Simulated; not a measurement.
# PbS (Galena, Fm-3m) under biaxial strain in the (111) plane

Aim: how do the optical modes of PbS (Galena, Fm-3m) shift and split under this strain?

Method: DFT PBE, scalar-relativistic, plane waves, PAW; PAW set soft_1.

The database entry behind the starting cell differs from later determinations by our own check (about 0.1 % short), so it need not match the best structure at ambient conditions.

### Step 1. The structure

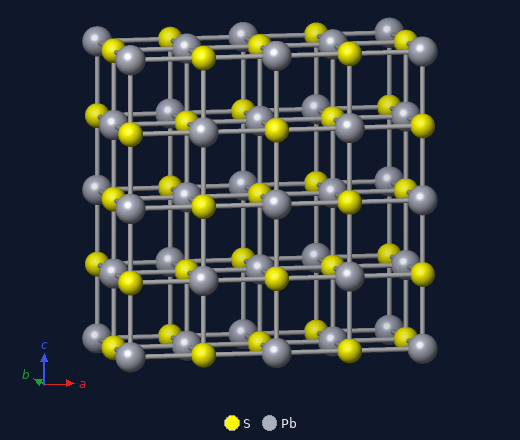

The starting structure, seen slightly off an axis (sulfur yellow, lead light grey). 2×1×2 cells are drawn. This picture shows the conventional cell, with its axes. Some periodic images of atoms are drawn too.

### Step 2. Relaxation

Harmonic phonons are second derivatives at a point where the forces vanish, and they are wanted at zero stress, so atoms and cell are relaxed first.

Input file input.yaml:

```yaml
crystal:
  lattice:
    - [0.0, 2.96575, 2.96575]
    - [2.96575, 0.0, 2.96575]
    - [2.96575, 2.96575, 0.0]
  atoms:
    - { symbol: S, position: [0.5, 0.5, 0.5] }
    - { symbol: Pb, position: [0.0, 0.0, 0.0] }
kpoints:
  mp_grid: { grid: [10, 10, 10] }
hamiltonian:
  xc: pbe
  pseudopotentials: { kind: paw, paw: { folder: soft_1 } }
scf:
  occupations: { method: gaussian, width: 0.02 }
output:
  forces: true
  stress: true
  eigenvalues: true
  write_density: true
  write_potential: true
  elf: true
  volumetric_format: npy
relax:
  adjacent_minimum: "off"
  f_tol: 0.005
  max_steps: 80
  cell: { stress_tol: 0.05 }
```

The run is started by

```bash
$ dft run input.yaml --threads 4 --pin off --max-ram 10240MiB --backend cpu --events-out ev --progress --plain --runs-dir out
```

Numbers of over 12 decimals in the logs are rounded to 6 here.

What it wrote:

```text
Engine: dft, aarch64-unknown-linux-gnu
Pseudopotentials: kind: paw
Pseudopotential: S, paw, valence charge 6, recommended cutoff 420 eV (normal), soft_1/S.paw
Pseudopotential: Pb, paw, valence charge 14, recommended cutoff 420 eV (normal), soft_1/Pb.paw
Functional definition: PBE
  parameter kappa = 0.804
  parameter beta = 0.066725
  exchange = pbe_x(kappa = kappa, mu = beta*pi^2/3)
  correlation = pbe_c(beta = beta)
Crystal: 2 atoms, lattice volume = 52.172 Å³
Basis set: ecut = 420 eV, 965 PW (Γ), exchange–correlation on 60×60×60 points (8 copies of the dense FFT grid, shifted against one another)
Bands: 14, of which v1, the nominal top of the filled ones, is band 10 counted from 1 (9 counted from 0)
Symmetry: 48 space group operations
Space group: Fm-3m (ITA 225), of the structure as read, at distance tolerance 3.7e-5 Å
k-points: 47 of 1000
Non-local potential: S, projectors of the file, l = 0: 2, l = 1: 2, l = 2: 1
Non-local potential: Pb, projectors of the file, l = 0: 2, l = 1: 2, l = 2: 2, l = 3: 1
PAW form: soft (Blöchl's): semilocal exchange-correlation on the pseudo side does not see the compensation charge
PAW one-centre angular grid: S, 110 points (default); XC on 64 Gauss nodes
PAW one-centre angular grid: Pb, 590 points (default); XC on 64 Gauss nodes
Initial density: superposition of atomic densities (chi_scale 0.1, normalization cell, long waves kept (reshape's long-wave potential 0.00 eV rms))
Initial wavefunctions: pseudopotential atomic-orbital guess
Functional: x = pbe(κ = 0.804, μ = 0.219515), c = pbe(β = 0.066725)
SCF iter   1: F=—  HF=-12812.264418 eV  |F-HF|=—  |Δ(HF+E_count)|=         —  Δρ=3.11e-2  dr2=1.11e0  ethr=3.10e-3  ⟨swp⟩=7.2  Hψ=4369  notcnv=0
preconditioner: auto → none  [insulator: Δε(μ)=0.743 eV  Ē_g=15.323 eV  σ=0.020 eV  W_gap=1.00  n_scr=14 (ndim 8)  ℏωp=23.0 eV  f_vac=0.000  D(μ)=0.00/eV (n_scr^D=0)  ε∞_Penn≈3.3]
SCF iter   2: F=—  HF=-12812.017608 eV  |F-HF|=—  |Δ(HF+E_count)|=   2.47e-1  Δρ=1.36e-2  dr2=1.88e-1  ethr=3.10e-3  ⟨swp⟩=2.3  Hψ=1264  notcnv=0
SCF iter   3: F=—  HF=-12811.976262 eV  |F-HF|=—  |Δ(HF+E_count)|=   4.13e-2  Δρ=1.99e-3  dr2=1.65e-3  ethr=9.42e-4  ⟨swp⟩=2.9  Hψ=1062  notcnv=0
SCF iter   4: F=—  HF=-12811.976514 eV  |F-HF|=—  |Δ(HF+E_count)|=   2.52e-4  Δρ=5.40e-4  dr2=9.05e-5  ethr=8.27e-6  ⟨swp⟩=2.0  Hψ=1686  notcnv=0
SCF iter   5: F=—  HF=-12811.976518 eV  |F-HF|=—  |Δ(HF+E_count)|=   3.19e-6  Δρ=1.17e-4  dr2=2.26e-6  ethr=4.53e-7  ⟨swp⟩=2.0  Hψ=1101  notcnv=0
SCF iter   6: F=-12811.976523 eV  HF=-12811.976523 eV  |F-HF|=4.81e-9  |Δ(HF+E_count)|=   5.38e-6  Δρ=6.23e-6  dr2=2.29e-8  ethr=5.00e-10  ⟨swp⟩=12.3  Hψ=5895  notcnv=0
SCF 1 converged in 6 iterations: F = -12811.976523 eV  dr2 = 2.29e-8
  Residual-converged pass: ⟨swp⟩=1.1  Hψ=850  notcnv=0  max |occ|·‖R‖ = 6.9e-9 eV (tolerance 1.0e-8 eV)  dr2=2.29e-8  dr2_onsite=4.54e-9  max |Δocc| = 1.8e-46
  greatest PAW one-centre occupation: 0.982 electrons in one spin orbital (limit 2), on the Pb atom at site 1 (counted from 0), in its partial waves of l = 2
relax step   1: F+E_penalty+E_count = -12811.97652308 eV  Δ(F+E_penalty+E_count) = +0.000e0 eV  max|allowed force component| = 4.898e-30 eV/Å  Δτ_max = 0.0000 Å  P = +2.241 GPa  Ω = 52.172 Å³  (6 SCF iters, dr2 threshold 1.00e-7 eV, accepted)
Crystal: 2 atoms, lattice volume = 55.446 Å³
Basis set: ecut = 420 eV, 1067 PW (Γ), exchange–correlation on 60×60×60 points (8 copies of the dense FFT grid, shifted against one another)
Initial density: handed on by an earlier stage of this run
Initial wavefunctions: those handed on with the density
iter 1 solved again at ethr=7.25e-6 eV; its pass at ethr=3.10e-3 eV (dr2=1.45e-3 eV) is discarded
SCF iter   1: F=—  HF=-12811.985568 eV  |F-HF|=—  |Δ(HF+E_count)|=         —  Δρ=1.22e-3  dr2=1.22e-3  ethr=7.25e-6  ⟨swp⟩=2.5  Hψ=5670  notcnv=0
preconditioner: auto → none  [insulator: Δε(μ)=0.573 eV  Ē_g=15.265 eV  σ=0.020 eV  W_gap=1.00  n_scr=14 (ndim 8)  ℏωp=22.3 eV  f_vac=0.007  D(μ)=0.00/eV (n_scr^D=0)  ε∞_Penn≈3.1]
SCF iter   2: F=—  HF=-12811.985704 eV  |F-HF|=—  |Δ(HF+E_count)|=   1.36e-4  Δρ=6.36e-4  dr2=2.72e-4  ethr=6.09e-6  ⟨swp⟩=2.6  Hψ=883  notcnv=0
SCF iter   3: F=—  HF=-12811.985827 eV  |F-HF|=—  |Δ(HF+E_count)|=   1.23e-4  Δρ=1.22e-4  dr2=7.59e-6  ethr=1.36e-6  ⟨swp⟩=2.1  Hψ=953  notcnv=0
SCF iter   4: F=—  HF=-12811.985822 eV  |F-HF|=—  |Δ(HF+E_count)|=   5.15e-6  Δρ=2.65e-5  dr2=4.49e-7  ethr=3.80e-8  ⟨swp⟩=2.0  Hψ=1102  notcnv=0
iter 5 did not close the SCF: its close was put off for the readings that it lacked (scf_convergence_deferred on its scf_iter line)
SCF iter   5: F=-12811.985822 eV  HF=-12811.985822 eV  |F-HF|=4.81e-9  |Δ(HF+E_count)|=   3.17e-7  Δρ=3.19e-6  dr2=4.34e-9  ethr=2.25e-9  ⟨swp⟩=2.0  Hψ=882  notcnv=0
SCF iter   6: F=-12811.985822 eV  HF=-12811.985822 eV  |F-HF|=2.22e-10  |Δ(HF+E_count)|=   6.46e-9  Δρ=5.56e-7  dr2=9.21e-11  ethr=2.17e-11  ⟨swp⟩=6.0  Hψ=3813  notcnv=0
SCF 2 converged in 6 iterations: F = -12811.985822 eV  dr2 = 9.21e-11
  greatest PAW one-centre occupation: 0.981 electrons in one spin orbital (limit 2), on the Pb atom at site 1 (counted from 0), in its partial waves of l = 2
relax step   2: F+E_penalty+E_count = -12811.98582225 eV  Δ(F+E_penalty+E_count) = -9.299e-3 eV  max|allowed force component| = 1.364e-30 eV/Å  Δτ_max = 0.0000 Å  P = -1.104 GPa  Ω = 55.446 Å³  energy of the carried Pulay correction = -4.816e-4 eV  (6 SCF iters, dr2 threshold 2.00e-7 eV, accepted)
Crystal: 2 atoms, lattice volume = 54.321 Å³
iter 1 solved again at ethr=1.02e-6 eV; its pass at ethr=3.10e-3 eV (dr2=2.05e-4 eV) is discarded
SCF iter   1: F=—  HF=-12811.990174 eV  |F-HF|=—  |Δ(HF+E_count)|=         —  Δρ=4.06e-4  dr2=1.31e-4  ethr=1.02e-6  ⟨swp⟩=3.0  Hψ=5295  notcnv=0
preconditioner: auto → none  [insulator: Δε(μ)=0.504 eV  Ē_g=15.336 eV  σ=0.020 eV  W_gap=1.00  n_scr=14 (ndim 8)  ℏωp=22.5 eV  f_vac=0.000  D(μ)=0.00/eV (n_scr^D=0)  ε∞_Penn≈3.2]
SCF iter   2: F=—  HF=-12811.990177 eV  |F-HF|=—  |Δ(HF+E_count)|=   3.07e-6  Δρ=2.10e-4  dr2=2.84e-5  ethr=6.57e-7  ⟨swp⟩=1.9  Hψ=824  notcnv=0
SCF iter   3: F=—  HF=-12811.990188 eV  |F-HF|=—  |Δ(HF+E_count)|=   1.07e-5  Δρ=3.26e-5  dr2=5.76e-7  ethr=1.42e-7  ⟨swp⟩=2.3  Hψ=919  notcnv=0
iter 4 did not close the SCF: its close was put off for the readings that it lacked (scf_convergence_deferred on its scf_iter line)
SCF iter   4: F=-12811.990188 eV  HF=-12811.990188 eV  |F-HF|=1.32e-8  |Δ(HF+E_count)|=   2.32e-7  Δρ=8.75e-6  dr2=4.18e-8  ethr=2.88e-9  ⟨swp⟩=2.0  Hψ=1109  notcnv=0
iter 5 did not close the SCF: its close was put off for the readings that it lacked (scf_convergence_deferred on its scf_iter line)
SCF iter   5: F=-12811.990188 eV  HF=-12811.990188 eV  |F-HF|=2.00e-10  |Δ(HF+E_count)|=   2.66e-8  Δρ=7.15e-7  dr2=1.62e-10  ethr=2.09e-10  ⟨swp⟩=2.2  Hψ=930  notcnv=0
SCF iter   6: F=-12811.990188 eV  HF=-12811.990188 eV  |F-HF|=1.27e-11  |Δ(HF+E_count)|=  3.26e-10  Δρ=1.43e-7  dr2=6.75e-12  ethr=1.00e-12  ⟨swp⟩=5.2  Hψ=3339  notcnv=0
SCF 3 converged in 6 iterations: F = -12811.990188 eV  dr2 = 6.75e-12
relax step   3: F+E_penalty+E_count = -12811.99018817 eV  Δ(F+E_penalty+E_count) = -4.366e-3 eV  max|allowed force component| = 3.796e-30 eV/Å  Δτ_max = 0.0000 Å  P = -0.075 GPa  Ω = 54.321 Å³  energy of the carried Pulay correction = -3.195e-4 eV  (6 SCF iters, dr2 threshold 2.00e-7 eV, accepted)
[...]
relax step   4: F+E_penalty+E_count = -12811.99021691 eV  Δ(F+E_penalty+E_count) = -2.874e-5 eV  max|allowed force component| = 3.451e-30 eV/Å  Δτ_max = 0.0000 Å  P = -0.003 GPa  Ω = 54.247 Å³  energy of the carried Pulay correction = -3.087e-4 eV  (6 SCF iters, accepted)
Initial wavefunctions: pseudopotential atomic-orbital guess (no wavefunctions were taken with the density)
iter 1 solved again at ethr=3.80e-7 eV; its pass at ethr=3.10e-3 eV (dr2=7.60e-5 eV) is discarded
SCF iter   1: F=—  HF=-12811.990519 eV  |F-HF|=—  |Δ(HF+E_count)|=         —  Δρ=6.10e-5  dr2=3.16e-7  ethr=3.80e-7  ⟨swp⟩=4.1  Hψ=6520  notcnv=0
SCF iter   2: F=—  HF=-12811.990520 eV  |F-HF|=—  |Δ(HF+E_count)|=   1.26e-6  Δρ=2.89e-5  dr2=5.72e-8  ethr=1.58e-9  ⟨swp⟩=2.0  Hψ=1106  notcnv=0
SCF iter   3: F=—  HF=-12811.990522 eV  |F-HF|=—  |Δ(HF+E_count)|=   1.59e-6  Δρ=5.69e-6  dr2=2.12e-9  ethr=2.86e-10  ⟨swp⟩=2.7  Hψ=1101  notcnv=0
SCF iter   4: F=—  HF=-12811.990522 eV  |F-HF|=—  |Δ(HF+E_count)|=   6.35e-8  Δρ=4.33e-7  dr2=3.69e-11  ethr=1.06e-11  ⟨swp⟩=2.0  Hψ=1122  notcnv=0
iter 5 did not close the SCF: its close was put off for the readings that it lacked (scf_convergence_deferred on its scf_iter line)
SCF iter   5: F=-12811.990522 eV  HF=-12811.990522 eV  |F-HF|=3.64e-12  |Δ(HF+E_count)|=  1.44e-10  Δρ=1.87e-8  dr2=1.02e-13  ethr=1.00e-12  ⟨swp⟩=1.0  Hψ=659  notcnv=0
SCF iter   6: F=-12811.990522 eV  HF=-12811.990522 eV  |F-HF|=5.46e-12  |Δ(HF+E_count)|=  1.82e-12  Δρ=4.10e-9  dr2=9.01e-15  ethr=1.00e-12  ⟨swp⟩=4.4  Hψ=2671  notcnv=0
SCF 5 converged in 6 iterations: F = -12811.990522 eV  dr2 = 9.01e-15
relax step   5: F+E_penalty+E_count = -12811.99052206 eV  Δ(F+E_penalty+E_count) = -3.052e-4 eV  max|allowed force component| = 4.289e-30 eV/Å  Δτ_max = 0.0000 Å  P = -0.002 GPa  Ω = 54.247 Å³  stress off target by 2.19e-3 GPa  SCF on the basis re-selected at this cell (its energy is not comparable with the rows above)  (6 SCF iters)
basis re-selected at this cell: Δ(F+E_penalty+E_count) = -3.052e-4 eV, ΔP = +0.000 GPa vs the last step (what re-selecting the basis moved, of the pressure what is left beyond the Pulay correction that the steps carried, after the strain that the cell walked since its last selection, with what the two solves' SCF thresholds leave and, on support functions, any second-order correction that the steps lacked; it is no m [...]
SCF converged after 6 iterations
Free energy (F): -12811.990522 eV
Harris-Foulkes:  -12811.990522 eV  (|F-HF|=5.46e-12)
Internal energy: -12811.990522 eV  (E = F + TS)
E sigma→0 (E₀):  -12811.990522 eV
Fermi energy:    8.170031 eV
--- Per-component energies (eV) ---
  E_band       = -62.522883
  E_kinetic    = 396.011031
  E_local      = -1216.731268  (includes V_loc(G=0)·N_el)
  E_nonlocal   = 339.388764
  E_hartree    = 457.077439
  E_xc         = -295.269985
  E_vxc        = -221.063053  (∫ρ·V_xc dr)
  E_paw        = -10998.662373  (= ΣΔE_a)
  E_vpaw       = -274.283228  (= ΣTr[D̂ρ^β])
  E_aug_tail   = -0.000007  (compensation charges beyond the density's cutoff)
  E_ewald      = -1493.804123
  E_smearing   = -0.000000  (= −TS)
  E_closure    = -0.000000  (closes the sum)
  Σ components = -12811.990522   (vs F -12811.990522, Δ=0.00e0)
--- Forces (eV/Å), atoms counted from 1 ---
  atom   1  S      0.00000000    -0.00000000     0.00000000
  atom   2  Pb    -0.00000000     0.00000000     0.00000000
  max |Σ_I F_I| component: 7.20e-30 eV/Å
--- Stress (GPa, compression-positive) ---
       -0.002191      -0.000000      -0.000000
       -0.000000      -0.002191       0.000000
       -0.000000       0.000000      -0.002191
  P = ⅓ Tr σ = -0.0022 GPa (-0.022 kbar)
--- Band table (eV; the first three rows and the last of 47) ---
  k-point 0: bands = [... 6 lower, 1.8528, 5.9772, 5.9772, 5.9772, 13.0598, 13.0598, 13.0598, 14.7606]
  k-point 1: bands = [... 6 lower, 1.5928, 6.0020, 6.0020, 6.1693, 12.2333, 12.5591, 12.5591, 14.7180]
  k-point 2: bands = [... 6 lower, 0.9629, 6.0744, 6.0744, 6.6073, 10.9282, 11.6417, 11.6417, 14.7209]
  k-point 46: bands = [... 6 lower, 0.2028, 3.5855, 4.0910, 6.7034, 10.5540, 12.3951, 12.8376, 15.2294]
--- Relaxed structure (4 steps of the walk, 4 accepted, 1 SCFs on fresh bases) ---
  F+E_penalty+E_count = -12811.99052206 eV   max|allowed force component| = 4.289e-30 eV/Å   (the final SCF, on the basis selected at the relaxed cell)
  cell:  # Å, volume = 54.2471 Å³
    - [0, 3.004568, 3.004568]
    - [3.004568, 0, 3.004568]
    - [3.004568, 3.004568, 0]
  atoms:
    - { symbol: S, position: [0.5, 0.5, 0.5] }
    - { symbol: Pb, position: [0, 0, 0] }
```

The job ended after 4.9 s (4 threads of Arm Neoverse V1, shared host; peak memory 0.35 GiB).

Relaxation path:

```csv
step,energy less that of the first step (eV),largest force component (eV/Å),pressure (GPa),volume (Å³)
1,0.0000,0.0000,2.24,52.17
2,-0.0093,0.0000,-1.10,55.45
3,-0.0137,0.0000,-0.07,54.32
4,-0.0137,0.0000,0.00,54.25
5*,-0.0140,0.0000,0.00,54.25
```

Relaxation steps marked * repeat the geometry before them on a plane-wave basis chosen anew for their cell, so energy and pressure can jump there.

Forces are held to the 48 operations that the run works with; a distortion that breaks them can't arise in this run.

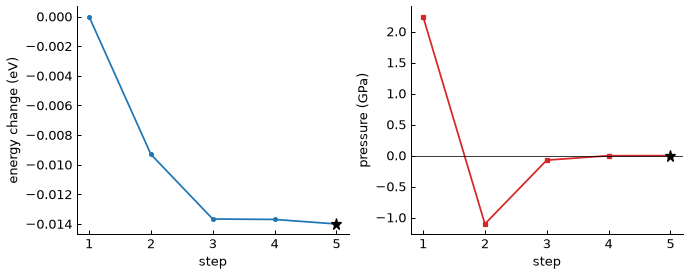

Energy and pressure along the relaxation. Stars mark steps on a basis chosen anew.

```csv
"conventional cell, symmetrised",before,after,change
a (Å),5.931,6.009,+1.3 %
b (Å),5.931,6.009,+1.3 %
c (Å),5.931,6.009,+1.3 %
volume (Å³/atom),26.09,27.12,+4.0 %
```

Final coordinates:

```
S Pb
1.0
     0.00000    3.00457    3.00457
     3.00457    0.00000    3.00457
     3.00457    3.00457    0.00000
S Pb
1 1
Cartesian
  3.0046 3.0046 3.0046
  0.0000 0.0000 0.0000
```

Numbers from this step:

```
pressure          : -0.002191 GPa
gap on the k-mesh : 0.5006 eV
volume per atom   : 27.12 Å³
```

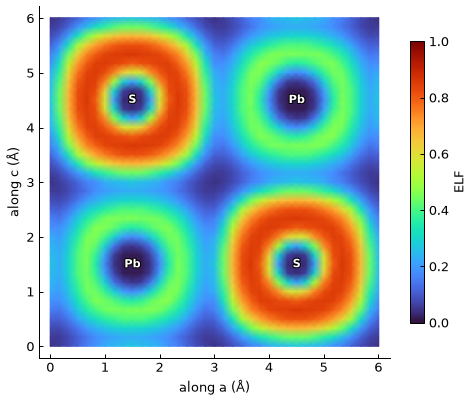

ELF in the ac plane of the conventional cell at fractional y = 0.000, with atoms of S and Pb within 0.2 Å of it. It is the smooth field of the valence electrons, not physical close to the nuclei. The map starts off the cell's origin, so that atoms lie inside it.

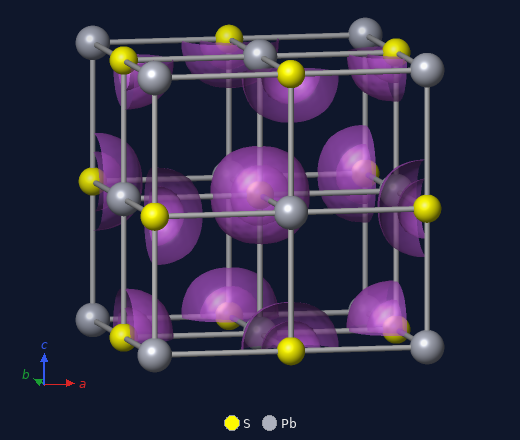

Surface of ELF = 0.78.

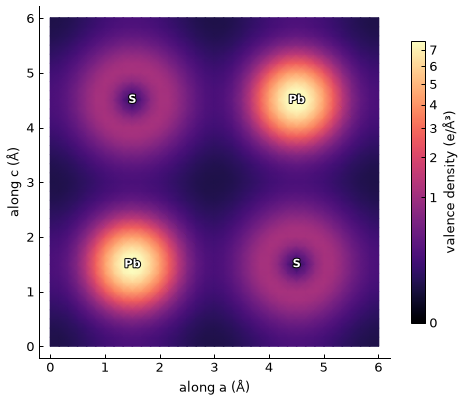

Valence density in the ac plane of the conventional cell at fractional y = 0.000, with atoms of S and Pb within 0.2 Å of it. It is the smooth field of the valence electrons, not physical close to the nuclei. The map starts off the cell's origin, so that atoms lie inside it. The colour scale is stretched toward low values.

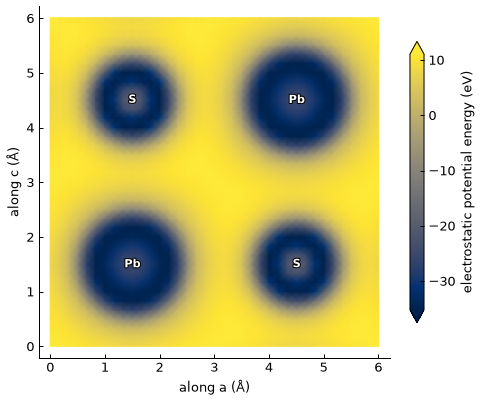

Electrostatic potential energy in the ac plane of the conventional cell at fractional y = 0.000, with atoms of S and Pb within 0.2 Å of it. With pseudopotentials it is smooth inside the atoms' cores, unlike the true potential. The map starts off the cell's origin, so that atoms lie inside it.

In this step the volume went from 26.09 to 27.12 Å³/atom.

### Step 3. Tight relaxation

A first tight relaxation and response on 12×12×12 k points, not shown, drew a warning on the mesh, so the tight relaxation is repeated on 16×16×16 points.

Input file input.yaml:

```yaml
crystal:
  lattice:
    - [0.0, 3.0045684582, 3.0045684582]
    - [3.0045684582, 0.0, 3.0045684582]
    - [3.0045684582, 3.0045684582, 0.0]
  atoms:
    - { symbol: S, position: [0.5, 0.5, 0.5] }
    - { symbol: Pb, position: [0.0, 0.0, 0.0] }
kpoints:
  mp_grid: { grid: [16, 16, 16] }
hamiltonian:
  xc: pbe
  pseudopotentials: { kind: paw, paw: { folder: soft_1 } }
scf:
  occupations: { method: fixed }
output:
  forces: true
  stress: true
  eigenvalues: true
relax:
  adjacent_minimum: "off"
  f_tol: 0.001
  max_steps: 60
  cell: { stress_tol: 0.01 }
```

What it wrote:

```text
[...]
Crystal: 2 atoms, lattice volume = 54.247 Å³
Basis set: ecut = 420 eV, 1067 PW (Γ), exchange–correlation on 60×60×60 points (8 copies of the dense FFT grid, shifted against one another)
Bands: 14, of which v1, the nominal top of the filled ones, is band 10 counted from 1 (9 counted from 0)
Symmetry: 48 space group operations
[...]
k-points: 145 of 4096
[...]
k-point 144: bands = [... 6 lower, 0.1502, 3.8292, 3.8292, 7.0137, 10.1719, 12.6091, 12.6091, 16.0502]
--- Relaxed structure (1 steps of the walk, 1 accepted, 1 SCFs on fresh bases) ---
[...]
cell:  # Å, volume = 54.2471 Å³
    - [0.0, 3.0045684582, 3.0045684582]
    - [3.0045684582, 0.0, 3.0045684582]
    - [3.0045684582, 3.0045684582, 0.0]
  atoms:
    - { symbol: S, position: [0.5, 0.5, 0.5] }
    - { symbol: Pb, position: [0.0, 0.0, 0.0] }
[key lines of the parts left out:]
SCF converged after 6 iterations
Free energy (F): -12811.990435 eV
Fermi energy:    7.919859 eV
P = ⅓ Tr σ = -0.0008 GPa (-0.008 kbar)
```

The job ended after 5 s (4 threads; peak memory 0.42 GiB).

Little changed from the start: no atom moved by 0.005 Å and no cell edge by 0.1 %.

This step gave:

```yaml
pressure: -8.43e-4 GPa
gap_on_the_k_mesh: 0.5005 eV
```

The forces vanish by symmetry and the pressure is -0.001 GPa, within the tolerances set. The cell now holds 27.12 Å³/atom.

(Continued in part 2 of 3.)

[Logs are printed without paths, hosts, clocks, repeated set-up lines and the standing remarks that a program may print on its own settings, such as how far it seeks lower states.]

[Hosts, paths, dates, database ids (printed as entryN), source tags and the programs' standing remarks are cut or masked in the printed files.]
